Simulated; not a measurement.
# Geometry relaxation of W4Cl (part 1 of 2)

- system: W4Cl (slab, 5 atoms in the cell)
- method: DFT PBE, scalar-relativistic, plane waves, PAW, PAW set soft_1, no spin polarisation

The structure derives from an entry of the Crystallography Open Database. The input holds or restrains some coordinates. Forces given for the steps count only the free coordinates.

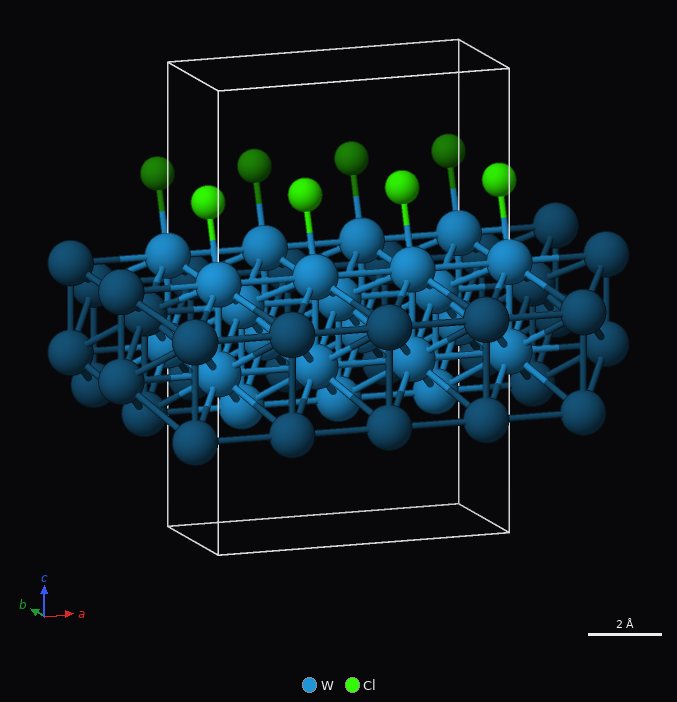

*The starting structure (ball-and-stick view of the 3 × 1 repeat of the cell, with the vacuum cut short, seen slightly off an axis; neighbours outside the cell are drawn fainter). An atom can appear more than once, as a periodic image.*

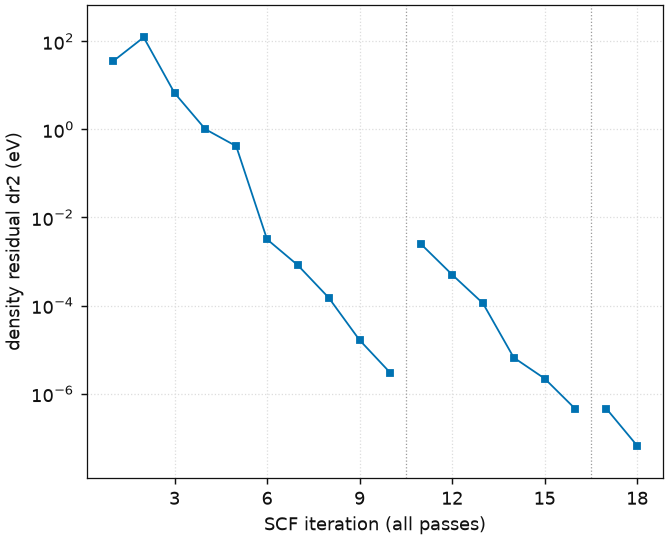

*Convergence of the self-consistent field: density residual dr2 against the SCF iteration. The dotted lines part the SCF passes of the relaxation: geometry steps, rejected trials and re-solves on a re-selected basis.*

The passes take 10, 6 and 2 iterations.

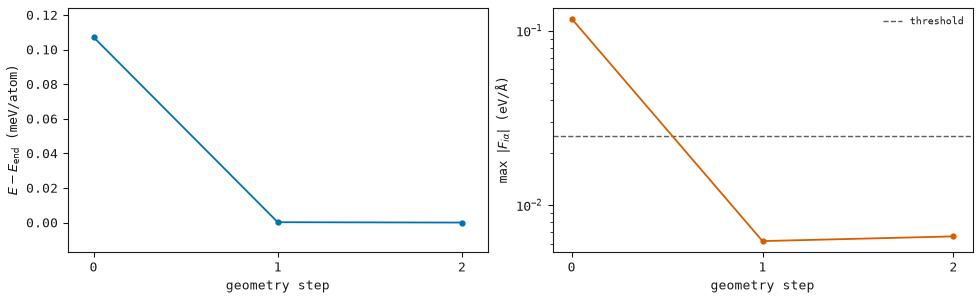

*Progress of the restrained relaxation, step by step (the first geometry is step 0 here and step 1 in the log).*

Cl5 moves most: 0.010 Å. W stays in place. The lattice vectors keep their values. Distances before and after: W4–Cl5 2.298 → 2.307 Å. After 2 geometry steps the energy has fallen by 0.1 meV per atom. Largest force component: 0.12 eV/Å at the start, 0.0066 eV/Å at the end. (Atoms are counted from 1 in the order of the input.)

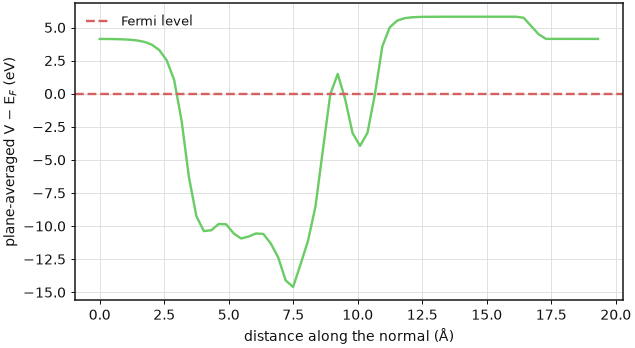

*Plane average of the electrostatic potential energy of an electron across the cell, from the Fermi level.*

The vacuum level lies 5.82 eV above the Fermi level on the upper side and 4.14 eV on the lower.

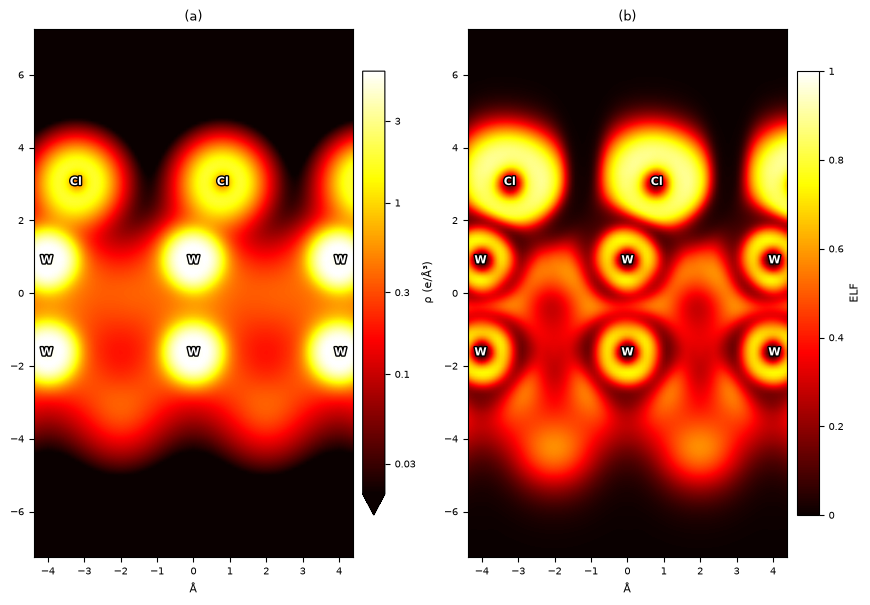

*(a) valence charge density (pseudo); (b) electron localisation function on the (100) plane of the calculation cell, a cut from vacuum to vacuum.*

Atoms in the plane: W and Cl. W–Cl (2.31 Å): the density is about 0.7 e/Å³ at the midpoint; the ELF is about 0.35 at the midpoint; no shared pair; the contact is polar. W–W (2.53 Å): the density is about 0.61 e/Å³ at the midpoint; the ELF is about 0.40 at the midpoint (no localised pair between them). The density dies away to nearly zero in the vacuum. The strong features right at W lie inside the PAW spheres (semicore, d or f shells) and say nothing about bonding. In a PAW calculation such maps are meaningful between the atoms, not at the nuclei.

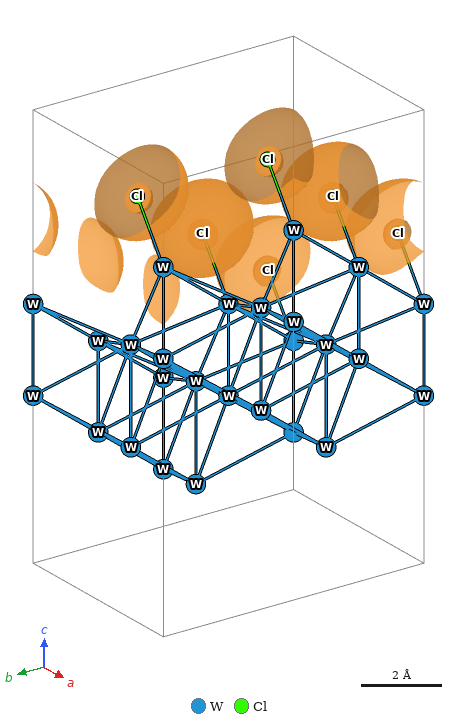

*Isosurface of the ELF at 0.65 (orange), seen at an oblique angle. Core shells and regions of very low density are left out. Sticks mark near contacts.*

Values along the shortest contacts: W–Cl (2.31 Å): the ELF is about 0.35 at the midpoint (no shared pair; the contact is polar). W–W (2.53 Å): the ELF is about 0.40 at the midpoint (no localised pair between them).

These pictures come from the run below.

### Input
```yaml
crystal:
  lattice:
    - [2.8547213223, 0.0, 0.0]
    - [0.0, 4.0371856107, 0.0]
    - [0.0, 0.0, 19.45703276]
  atoms:
    - { symbol: W, position: [0.5, 0.5, 0.2055811926] }
    - { symbol: W, position: [0.0, 0.0, 0.2789408193] }
    - { symbol: W, position: [0.5, 0.5, 0.3513926704] }
    - { symbol: W, position: [0.0, 0.0, 0.4089540712] }
    - { symbol: Cl, position: [0.0, 0.2, 0.5195228402] }
basis:
  ecutwfc: 420
kpoints:
  mp_grid: { grid: [9, 7, 1] }
hamiltonian:
  xc: pbe
  pseudopotentials: { kind: paw, paw: { folder: soft_1 } }
scf:
  occupations: { method: gaussian, width: 0.1 }
output:
  forces: true
  eigenvalues: true
  write_density: true
  write_potential: true
  elf: true
  volumetric_format: npy
relax:
  adjacent_minimum: "off"
  f_tol: 0.025
  max_steps: 16
  constraints: [{ sites: [0, 1, 2, 3] }, { sites: [4], fix: xy }]
efield:
  axis: 3
  dipole_correction: true
  ramp_width: 0.04
```

Run as:
```bash
dft run input.yaml --threads 2 --pin off --max-ram 6144MiB --backend cpu --events-out ev --progress --plain --runs-dir out
```

### What the program printed
```
Engine: dft, aarch64-unknown-linux-gnu
Pseudopotentials: kind: paw
Pseudopotential: W, paw, valence charge 14, recommended cutoff 420 eV (normal), [file]
Pseudopotential: Cl, paw, valence charge 7, recommended cutoff 420 eV (normal), [file]
Functional definition: PBE
  parameter kappa = 0.804
  parameter beta = 0.06672455060314922
  exchange = pbe_x(kappa = kappa, mu = beta*pi^2/3)
  correlation = pbe_c(beta = beta)
Crystal: 5 atoms, lattice volume = 224.243 Å³
Basis set: ecut = 420 eV, 4409 PW (Γ), exchange–correlation on 40×54×270 points (8 copies of the dense FFT grid, shifted against one another)
Bands: 38, of which v1, the nominal top of the filled ones, is band 32 counted from 1 (31 counted from 0)
Symmetry: 2 space group operations
Space group: Pm (ITA 6), of the structure as read, at distance tolerance 6.1e-5 Å
k-points: 20 of 63 (time reversal used)
Non-local potential: W, projectors of the file, l = 0: 3, l = 1: 2, l = 2: 2, l = 3: 1
Non-local potential: Cl, projectors of the file, l = 0: 2, l = 1: 2, l = 2: 1
PAW form: soft (Blöchl's): semilocal exchange-correlation on the pseudo side does not see the compensation charge
PAW one-centre angular grid: W, 590 points (default); XC on 64 Gauss nodes
PAW one-centre angular grid: Cl, 110 points (default); XC on 64 Gauss nodes
Initial density: superposition of atomic densities (neutral atoms: chi_scale 0, normalization atom)
Initial wavefunctions: pseudopotential atomic-orbital guess
Functional: x = pbe(κ = 0.804, μ = 0.2195149727645171), c = pbe(β = 0.06672455060314922)
SCF iter   1: F=—  HF=-42621.794090 eV  |F-HF|=—  |Δ(HF+E_count)|=         —  Δρ=4.65e-2  dr2=3.49e1  ethr=3.10e-3  p=-0.000 e·Å  D=-9.88e-7 V/Å  ΔV_dip=0.00 eV  dr2_dipole=4.06e0  V_vac-E_F(+/−)=7.12/7.12 eV  ⟨swp⟩=8.7  Hψ=3756  notcnv=0
efield: sawtooth ramp at fractional position 0.8426 (placed from the atoms, in the widest stretch of the axis that holds none; the zero of the levels goes with the place), width 0.0400; the density the first Hamiltonian is built on has a dipole p = -0.000 e·Å; the dipole correction subtracts the counter field D = -9.88e-7 V/Å, which shifts the + side's vacuum level by +0.00 eV against the − side's; the planar-averaged density in the ramp window peaks in size at 7.4e-7 e/Å³
preconditioner: auto → LDOS  [metal: Δε(μ)=0.030 eV  Ē_g=5.460 eV  σ=0.100 eV  W_gap=0.17  n_scr=32 (ndim 8)  ℏωp=13.8 eV  f_vac=0.524  D(μ)=4.57/eV (n_scr^D=24)  β→1.0]
SCF iter   2: F=—  HF=-42624.334540 eV  |F-HF|=—  |Δ(HF+E_count)|=    2.54e0  Δρ=6.34e-2  dr2=1.23e2  ethr=3.10e-3  p=-0.383 e·Å  D=-3.09e-1 V/Å  ΔV_dip=6.01 eV  dr2_dipole=4.42e1  V_vac-E_F(+/−)=6.08/0.07 eV  ⟨swp⟩=6.8  Hψ=2532  notcnv=0  defer=29  recentre
SCF iter   3: F=—  HF=-42619.037172 eV  |F-HF|=—  |Δ(HF+E_count)|=    5.30e0  Δρ=1.88e-2  dr2=6.72e0  ethr=3.10e-3  p=-0.064 e·Å  D=-5.20e-2 V/Å  ΔV_dip=1.01 eV  dr2_dipole=9.59e-1  V_vac-E_F(+/−)=6.37/5.36 eV  ⟨swp⟩=5.2  Hψ=2213  notcnv=0  defer=21
SCF iter   4: F=—  HF=-42618.609062 eV  |F-HF|=—  |Δ(HF+E_count)|=   4.28e-1  Δρ=7.59e-3  dr2=1.01e0  ethr=3.10e-3  p=-0.116 e·Å  D=-9.37e-2 V/Å  ΔV_dip=1.82 eV  dr2_dipole=4.35e-1  V_vac-E_F(+/−)=6.00/4.18 eV  ⟨swp⟩=3.4  Hψ=1264  notcnv=0  defer=18
SCF iter   5: F=—  HF=-42618.581745 eV  |F-HF|=—  |Δ(HF+E_count)|=   2.73e-2  Δρ=4.18e-3  dr2=4.17e-1  ethr=1.60e-3  p=-0.121 e·Å  D=-9.78e-2 V/Å  ΔV_dip=1.90 eV  dr2_dipole=1.77e-1  V_vac-E_F(+/−)=5.88/3.98 eV  ⟨swp⟩=1.6  Hψ=818  notcnv=0  defer=18
SCF iter   6: F=—  HF=-42618.568165 eV  |F-HF|=—  |Δ(HF+E_count)|=   1.36e-2  Δρ=1.17e-3  dr2=3.20e-3  ethr=6.62e-4  p=-0.110 e·Å  D=-8.84e-2 V/Å  ΔV_dip=1.72 eV  dr2_dipole=5.78e-6  V_vac-E_F(+/−)=5.79/4.07 eV  ⟨swp⟩=1.7  Hψ=853  notcnv=0  defer=18
SCF iter   7: F=—  HF=-42618.568734 eV  |F-HF|=—  |Δ(HF+E_count)|=   5.69e-4  Δρ=4.78e-4  dr2=8.24e-4  ethr=5.08e-6  p=-0.106 e·Å  D=-8.56e-2 V/Å  ΔV_dip=1.67 eV  dr2_dipole=1.51e-8  V_vac-E_F(+/−)=5.80/4.13 eV  ⟨swp⟩=3.0  Hψ=1310  notcnv=0  defer=18
SCF iter   8: F=—  HF=-42618.568998 eV  |F-HF|=—  |Δ(HF+E_count)|=   2.64e-4  Δρ=2.06e-4  dr2=1.51e-4  ethr=1.31e-6  p=-0.104 e·Å  D=-8.40e-2 V/Å  ΔV_dip=1.63 eV  dr2_dipole=5.06e-6  V_vac-E_F(+/−)=5.78/4.15 eV  ⟨swp⟩=2.0  Hψ=1039  notcnv=0  defer=18
SCF iter   9: F=—  HF=-42618.569045 eV  |F-HF|=—  |Δ(HF+E_count)|=   4.65e-5  Δρ=9.51e-5  dr2=1.65e-5  ethr=2.40e-7  p=-0.104 e·Å  D=-8.40e-2 V/Å  ΔV_dip=1.63 eV  dr2_dipole=6.75e-7  V_vac-E_F(+/−)=5.78/4.15 eV  ⟨swp⟩=2.0  Hψ=1023  notcnv=0  defer=18
SCF iter  10: F=-42618.569066 eV  HF=-42618.569065 eV  |F-HF|=1.49e-6  |Δ(HF+E_count)|=   2.00e-5  Δρ=3.81e-5  dr2=2.96e-6  ethr=2.48e-8  p=-0.104 e·Å  D=-8.41e-2 V/Å  ΔV_dip=1.64 eV  dr2_dipole=5.33e-7  V_vac-E_F(+/−)=5.78/4.14 eV  ⟨swp⟩=23.2  Hψ=8428  notcnv=0
SCF 1 converged in 10 iterations: F = -42618.569066 eV  dr2 = 2.96e-6
  greatest PAW one-centre occupation: 0.999 electrons in one spin orbital (limit 2), on the W atom at site 3 (counted from 0), in its partial waves of l = 0
relax step   1: F+E_penalty+E_count = -42618.56906610 eV  Δ(F+E_penalty+E_count) = +0.000e0 eV  max|allowed force component| = 1.174e-1 eV/Å  Δτ_max = 0.0000 Å  (10 SCF iters, dr2 threshold 1.56e-5 eV, accepted)
Initial density: handed on by an earlier stage of this run
Initial wavefunctions: those handed on with the density
iter 1 solved again at ethr=3.91e-6 eV; its pass at ethr=3.10e-3 eV (dr2=2.46e-3 eV) is discarded
```

Cost: the PBE relaxation behind this (5 atoms in its input) needed 28 s on 2 threads of Arm Neoverse V2, with a peak memory of 0.48 GiB. The host was shared, so the time is rough. The program was a development build.
